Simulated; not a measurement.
# C₃H₈Al radical: single points with varied inputs

How do the results and run time of C₃H₈Al radical respond when the settings are drawn wide?

Method: the settings change from run to run; program: unnamed code, Gaussian basis.

## 1. The geometry

The structure was relaxed beforehand with PBE0-D4 in a triple-zeta def2 set.

SMILES `C[CH2][Al][CH3]`, 12 atoms, charge 0, spin multiplicity 2.

Atoms are counted from 1 here; the program's logs count them from 0.

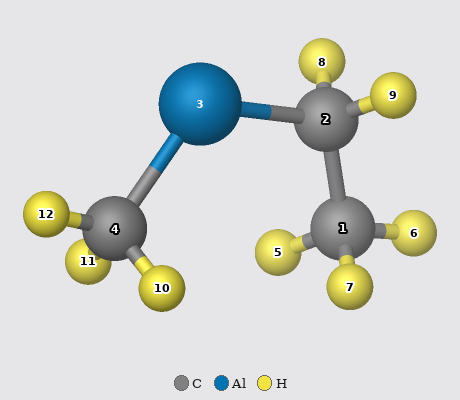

The structure; carbon grey, aluminium blue, hydrogen yellow; atoms are numbered from 1 in the order of the file.

## 2. LC-wPBE/cc-pVDZ

in.yaml reads:

```yaml
crystal:
  periodic: [false, false, false]
  atoms:
    - {symbol: C, position_ang: [-0.991070, 1.133147, 0.219748]}
    - {symbol: C, position_ang: [-0.564219, 0.136934, 1.296809]}
    - {symbol: Al, position_ang: [0.713883, -1.251399, 0.686146]}
    - {symbol: C, position_ang: [1.357144, -1.168219, -1.175401]}
    - {symbol: H, position_ang: [-1.486411, 0.636320, -0.619048]}
    - {symbol: H, position_ang: [-1.688911, 1.883762, 0.605695]}
    - {symbol: H, position_ang: [-0.135762, 1.673311, -0.195396]}
    - {symbol: H, position_ang: [-1.437540, -0.370744, 1.725289]}
    - {symbol: H, position_ang: [-0.104137, 0.658215, 2.146476]}
    - {symbol: H, position_ang: [1.859571, -0.208992, -1.349373]}
    - {symbol: H, position_ang: [0.504533, -1.209771, -1.863838]}
    - {symbol: H, position_ang: [2.050020, -1.967562, -1.443109]}
basis:
  gaussian: {orbitals: cc-pVDZ}
magnetization: {spin_polarized: true, initial_magnetization: 1}
hamiltonian: {xc: {name: LC-wPBE}}
output: {forces: true}
```

Command:

```console
> dft run in.yaml --threads 4 --pin off --events-out ev --progress --plain --max-ram 10444MiB
```

Log, cut to the lines that bear on the results:

```text
Functional definition: LC-wPBE
  name "LC-wPBE"
  cite "Vydrov & Scuseria, J. Chem. Phys. 125, 234109 (2006) doi:10.1063/1.2409292"
  cite "Heyd & Scuseria, J. Chem. Phys. 120, 7274 (2004) doi:10.1063/1.1668634"
  cite "Ernzerhof & Perdew, J. Chem. Phys. 109, 3313 (1998) doi:10.1063/1.476928"
  cite "Perdew, Burke & Ernzerhof, Phys. Rev. Lett. 77, 3865 (1996) doi:10.1103/PhysRevLett.77.3865"
  parent pbe
[...]
1257 factors; their error is unknown
436 factors; integrals over basis functions are off by at most 2.0e-5 eV
[...]
mean field -9833.16295452 eV, -361.3620734215 hartree, gradient 7.1e-5 eV, S^2 0.752111; 0 other end points of the search recorded, 0 dependent functions left out
[...]
reference -9833.16295453 eV, -361.3620734218 hartree; 20, 19 occupied and 80, 81 virtual orbitals, 1257 factors
Total energy: -9833.16295453 eV, -361.3620734218 hartree
Atom 0 at    -0.991070     1.133147     0.219748 Å, force     0.022476    -0.105992     0.187399 eV/Å
Atom 1 at    -0.564219     0.136934     1.296809 Å, force     0.102505    -0.033851    -0.240042 eV/Å
Atom 2 at     0.713883    -1.251399     0.686146 Å, force     0.011030    -0.029081     0.033304 eV/Å
Atom 3 at     1.357144    -1.168219    -1.175401 Å, force    -0.060930    -0.021263     0.200282 eV/Å
Atom 4 at    -1.486411     0.636320    -0.619048 Å, force    -0.112279    -0.110569    -0.187724 eV/Å
Atom 5 at    -1.688911     1.883762     0.605695 Å, force    -0.140511     0.152584     0.073677 eV/Å
Atom 6 at    -0.135762     1.673311    -0.195396 Å, force     0.191429     0.121949    -0.092583 eV/Å
Atom 7 at    -1.437540    -0.370744     1.725289 Å, force    -0.193166    -0.094452     0.100096 eV/Å
Atom 8 at    -0.104137     0.658215     2.146476 Å, force     0.082655     0.117618     0.184629 eV/Å
Atom 9 at     1.859571    -0.208992    -1.349373 Å, force     0.099261     0.195249    -0.041649 eV/Å
Atom 10 at     0.504533    -1.209771    -1.863838 Å, force    -0.169824    -0.003405    -0.144310 eV/Å
Atom 11 at     2.050020    -1.967562    -1.443109 Å, force     0.167355    -0.188788    -0.073078 eV/Å
Dipole moment:    -0.029674     0.064974    -0.050236 e Å
```

Wall time 1.1 s (4 threads of AMD EPYC 9R45, shared host).

Largest force 0.263 eV/Å, dipole 0.42 D, ⟨S²⟩ 0.752.

## 3. SPW92/pcseg-2

Edit in.yaml of step 2 so:

```diff
@@ -16,5 +16,5 @@
 basis:
-  gaussian: {orbitals: cc-pVDZ}
+  gaussian: {orbitals: pcseg-2}
 magnetization: {spin_polarized: true, initial_magnetization: 1}
-hamiltonian: {xc: {name: LC-wPBE}}
+hamiltonian: {xc: {name: SPW92}}
 output: {forces: true}
```

The command is unchanged.

Log, cut to the lines that bear on the results:

```text
Functional definition: SPW92
  name "SPW92"
  cite "Dirac, Proc. Camb. Phil. Soc. 26, 376 (1930) doi:10.1017/S0305004100016108"
  cite "Slater, Phys. Rev. 81, 385 (1951) doi:10.1103/PhysRev.81.385"
  cite "Perdew & Wang, Phys. Rev. B 45, 13244 (1992) doi:10.1103/PhysRevB.45.13244"
[...]
1156 factors; their error is unknown
[...]
mean field -9779.01915408 eV, -359.3723254552 hartree, gradient 4.2e-5 eV, S^2 0.750812; 0 other end points of the search recorded, 0 dependent functions left out
[...]
reference -9779.01920468 eV, -359.3723273146 hartree; 20, 19 occupied and 216, 217 virtual orbitals, 1156 factors
Total energy: -9779.01920468 eV, -359.3723273146 hartree
Atom 0 at    -0.991070     1.133147     0.219748 Å, force     0.205335    -0.412906     0.350708 eV/Å
Atom 1 at    -0.564219     0.136934     1.296809 Å, force     0.067423     0.128670    -0.520818 eV/Å
Atom 2 at     0.713883    -1.251399     0.686146 Å, force    -0.037582     0.109114    -0.117181 eV/Å
Atom 3 at     1.357144    -1.168219    -1.175401 Å, force    -0.149170    -0.008000     0.410525 eV/Å
Atom 4 at    -1.486411     0.636320    -0.619048 Å, force    -0.128755    -0.125540    -0.228051 eV/Å
Atom 5 at    -1.688911     1.883762     0.605695 Å, force    -0.183302     0.197532     0.101383 eV/Å
Atom 6 at    -0.135762     1.673311    -0.195396 Å, force     0.225595     0.143907    -0.118952 eV/Å
Atom 7 at    -1.437540    -0.370744     1.725289 Å, force    -0.195147    -0.162381     0.122241 eV/Å
Atom 8 at    -0.104137     0.658215     2.146476 Å, force     0.137724     0.093294     0.226232 eV/Å
Atom 9 at     1.859571    -0.208992    -1.349373 Å, force     0.120451     0.254160    -0.024860 eV/Å
Atom 10 at     0.504533    -1.209771    -1.863838 Å, force    -0.234387    -0.006431    -0.159425 eV/Å
Atom 11 at     2.050020    -1.967562    -1.443109 Å, force     0.171814    -0.211420    -0.041802 eV/Å
Dipole moment:    -0.052200     0.093574    -0.047713 e Å
```

Wall time 1.1 s (4 threads of AMD EPYC 9R45, shared host).

Largest force 0.579 eV/Å, dipole 0.56 D, ⟨S²⟩ 0.751.

## 4. B3LYP5/x2c-TZVPPall

Options: charge -1, multiplicity 1.

Edit in.yaml of step 3 so:

```diff
@@ -16,5 +16,5 @@
 basis:
-  gaussian: {orbitals: pcseg-2}
-magnetization: {spin_polarized: true, initial_magnetization: 1}
-hamiltonian: {xc: {name: SPW92}}
+  gaussian: {orbitals: x2c-TZVPPall}
+total_charge: -1
+hamiltonian: {xc: {name: B3LYP5}}
 output: {forces: true}
```

Launched as before.

Log, cut to the lines that bear on the results:

```text
Functional definition: B3LYP5
  name "B3LYP5"
  cite "Stephens, Devlin, Chabalowski & Frisch, J. Phys. Chem. 98, 11623 (1994) doi:10.1021/j100096a001"
  cite "Becke, Phys. Rev. A 38, 3098 (1988) doi:10.1103/PhysRevA.38.3098"
  cite "Lee, Yang & Parr, Phys. Rev. B 37, 785 (1988) doi:10.1103/PhysRevB.37.785"
  cite "Vosko, Wilk & Nusair, Can. J. Phys. 58, 1200 (1980) doi:10.1139/p80-159"
[...]
1298 factors; their error is unknown
[...]
mean field -9849.31581972 eV, -361.9556802688 hartree, gradient 1.8e-5 eV, S^2 0.000000; 0 other end points of the search recorded, 0 dependent functions left out
[...]
reference -9849.31608831 eV, -361.9556901390 hartree; 20, 20 occupied and 227, 227 virtual orbitals, 1298 factors
Total energy: -9849.31608831 eV, -361.9556901390 hartree
Relativity: scalar
Atom 0 at    -0.991070     1.133147     0.219748 Å, force    -0.312278     0.315144     0.231107 eV/Å
[...]
Atom 2 at     0.713883    -1.251399     0.686146 Å, force     0.794134    -1.866661     1.631716 eV/Å
Atom 3 at     1.357144    -1.168219    -1.175401 Å, force    -0.200492     0.601730    -0.674551 eV/Å
Atom 4 at    -1.486411     0.636320    -0.619048 Å, force    -0.009434    -0.022841    -0.035773 eV/Å
Atom 5 at    -1.688911     1.883762     0.605695 Å, force    -0.168571     0.282610    -0.168509 eV/Å
Atom 6 at    -0.135762     1.673311    -0.195396 Å, force     0.032075     0.010871    -0.018773 eV/Å
Atom 7 at    -1.437540    -0.370744     1.725289 Å, force     0.011904    -0.079107    -0.021102 eV/Å
Atom 8 at    -0.104137     0.658215     2.146476 Å, force     0.073846    -0.013965     0.010816 eV/Å
Atom 9 at     1.859571    -0.208992    -1.349373 Å, force     0.166688     0.178613    -0.213172 eV/Å
Atom 10 at     0.504533    -1.209771    -1.863838 Å, force    -0.087302    -0.013397    -0.318424 eV/Å
Atom 11 at     2.050020    -1.967562    -1.443109 Å, force    -0.041462    -0.018055     0.144745 eV/Å
Dipole moment:    -0.574175     1.011977    -0.542276 e Å
```

It took 2 s on 4 threads of AMD EPYC 9R45, shared host; peak memory 0.66 GiB.

Largest force 2.603 eV/Å.

## 5. PBE-QIDH/6-31++G**

Edit in.yaml of step 4 so:

```diff
@@ -16,5 +16,5 @@
 basis:
-  gaussian: {orbitals: x2c-TZVPPall}
-total_charge: -1
-hamiltonian: {xc: {name: B3LYP5}}
+  gaussian: {orbitals: "6-31++G**"}
+magnetization: {spin_polarized: true, initial_magnetization: 1}
+hamiltonian: {xc: {name: PBE-QIDH}}
 output: {forces: true}
```

Launched as before.

Log, cut to the lines that bear on the results:

```text
Functional definition: PBE-QIDH
  name "PBE-QIDH"
  cite "Brémond, Sancho-García, Pérez-Jiménez & Adamo, J. Chem. Phys. 141, 031101 (2014) doi:10.1063/1.4890314"
  cite "Perdew, Burke & Ernzerhof, Phys. Rev. Lett. 77, 3865 (1996) doi:10.1103/PhysRevLett.77.3865"
[...]
1150 factors; integrals over basis functions are off by at most 7.8e-4 eV
[...]
mean field -9821.34736264 eV, -360.9278584285 hartree, gradient 7.5e-6 eV, S^2 0.752672; 0 other end points of the search recorded, 0 dependent functions left out
8 core orbitals not correlated: weight in the atoms' cores, before any rotation towards them, 1.000 or more for the frozen orbitals, at most 0.000 for the correlated occupied ones
reference -9821.34739173 eV, -360.9278594978 hartree; 12, 11 occupied and 108, 109 virtual orbitals, 1150 factors
second order -15.17115455 eV of doubles, -0.00000000 eV of singles
[...]
Atom 2 at     0.713883    -1.251399     0.686146 Å, force     0.005344    -0.018349     0.015009 eV/Å
Atom 3 at     1.357144    -1.168219    -1.175401 Å, force     0.037372     0.023756    -0.136280 eV/Å
Atom 4 at    -1.486411     0.636320    -0.619048 Å, force     0.051960     0.044996     0.106073 eV/Å
Atom 5 at    -1.688911     1.883762     0.605695 Å, force     0.085366    -0.093739    -0.042817 eV/Å
Atom 6 at    -0.135762     1.673311    -0.195396 Å, force    -0.089023    -0.065617     0.061442 eV/Å
Atom 7 at    -1.437540    -0.370744     1.725289 Å, force     0.066912     0.071889    -0.052709 eV/Å
Atom 8 at    -0.104137     0.658215     2.146476 Å, force    -0.058352    -0.024638    -0.092958 eV/Å
Atom 9 at     1.859571    -0.208992    -1.349373 Å, force    -0.054243    -0.117980     0.007950 eV/Å
Atom 10 at     0.504533    -1.209771    -1.863838 Å, force     0.108730     0.003903     0.071718 eV/Å
Atom 11 at     2.050020    -1.967562    -1.443109 Å, force    -0.073623     0.089199     0.017820 eV/Å
Dipole moment:    -0.029148     0.049386    -0.020115 e Å
```

Wall time 3.7 s (4 threads of AMD EPYC 9R45, shared host); peak memory 0.8 GiB.

Largest force 0.143 eV/Å, dipole 0.29 D, ⟨S²⟩ 0.753.

## 6. rPW86-PBE/def2-mTZVPP

Options: rVV10 dispersion.

Edit in.yaml of step 5 so:

```diff
@@ -16,5 +16,4 @@
 basis:
-  gaussian: {orbitals: "6-31++G**"}
+  gaussian: {orbitals: def2-mTZVPP}
 magnetization: {spin_polarized: true, initial_magnetization: 1}
-hamiltonian: {xc: {name: PBE-QIDH}}
-output: {forces: true}
+hamiltonian: {xc: {name: rPW86-PBE}, dispersion: rvv10}
```

Launched as before.

Log, cut to the lines that bear on the results:

```text
Functional definition: rPW86-PBE+rVV10
  name "rPW86-PBE+rVV10"
  cite "Murray, Lee & Langreth, J. Chem. Theory Comput. 5, 2754 (2009) doi:10.1021/ct900365q"
  cite "Perdew, Burke & Ernzerhof, Phys. Rev. Lett. 77, 3865 (1996) doi:10.1103/PhysRevLett.77.3865"
  cite "Vydrov & Van Voorhis, J. Chem. Phys. 133, 244103 (2010) doi:10.1063/1.3521275"
  cite "Sabatini, Gorni & de Gironcoli, Phys. Rev. B 87, 041108(R) (2013) doi:10.1103/PhysRevB.87.041108"
  parent "pbe"
[...]
1247 factors; their error is unknown
[...]
mean field -9849.80830726 eV, -361.9737788521 hartree, gradient 4.9e-5 eV, S^2 0.750990; 0 other end points of the search recorded, 0 dependent functions left out
reference -9849.80842065 eV, -361.9737830188 hartree; 20, 19 occupied and 99, 100 virtual orbitals, 1247 factors
Total energy: -9849.80842065 eV, -361.9737830188 hartree
```

It took 2.1 s on 4 threads of AMD EPYC 9R45, shared host.

⟨S²⟩ 0.751.

(Part 1 of 2 ends here.)
